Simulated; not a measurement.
The site moment computed for EuAs3, space group C2/m.

Method: PBEsol with U = 6 eV on Eu f; plane-wave spin-polarised DFT, collinear, default PAW files, self-consistent single point. Settings: cutoff 420 eV, 8×8×8 k-mesh, Fermi-Dirac occupations, smearing width 0.15 eV, search for lower states off, initial order ferro ++, supercell matrix ([1, 0, 0], [0, 1, 0], [0, 0, 1]), start orbitals atoms, PAW set soft 2, starting moments 7 7 0 0 0 0 0 0 μB. The run is spin-polarised, with a total moment of 14.00 μB a cell. The program's warnings: filled band counts differ across k points. Functional: PBEsol with U = 6 eV on Eu f. The state is ferromagnetic and need not be the lowest. The cell is a computed entry of a database, at its computed volume; whether it is the phase that this substance takes at low temperature was not checked, so the results belong to this structure alone. The program's own search for lower states was off in the run that this rests on. The 4f shell is half filled, so it carries no orbital moment to first order.

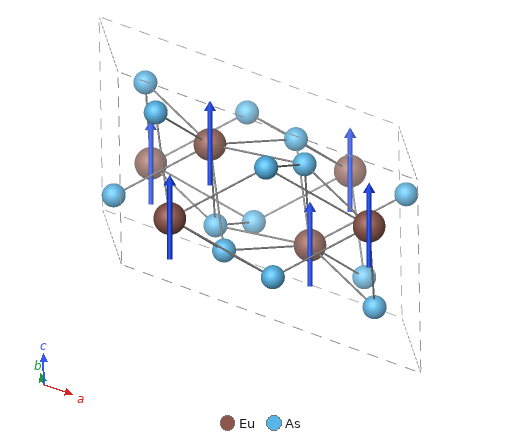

Site moment as arrows, the longest 6.88 μB. Up and down stand for the sign. Arrows give size and sign along the axis of quantisation, drawn up and down the page. Some periodic images of atoms are drawn too.

Q: Read off the main features.

By Hund's rule a half-filled 4f shell holds seven parallel spins, so Eu carries about 7 μB. The site moments add up to 13.67 μB, near the cell's 14.00 μB; the rest lies between the atoms. Symmetry leaves 3 kinds of site among the 8 atoms, and equivalent atoms carry values of equal size. Of the site moment by atom, the largest in size is 6.88 μB, on Eu1.

Site moment by atom:

```tsv
atom	site moment (μB)
Eu1	6.88
Eu2	6.88
As3	-0.01
As4	-0.01
As5	-0.02
As6	-0.02
As7	-0.02
As8	-0.02
```

Run time: 3.9 min on 4 threads of Arm Neoverse V1, shared host (SCF, PBEsol+U, spin-polarised, EuAs3, 8 atoms, k-mesh 8×8×8, cutoff 420 eV).

[Logs and program files are shortened in this print: banners, set-up blocks, solver, clock and traceback lines can be left out without a mark of their own.]

[Logs are printed without paths, hosts, clocks, repeated set-up lines and the standing remarks that a program may print on its own settings, such as how far it seeks lower states.]

[Hosts, paths, dates, database ids (printed as entryN), source tags and the programs' standing remarks are cut or masked in the printed files.]

[Where a cell is said to come from a database of computed structures, the database is the Materials Project.]
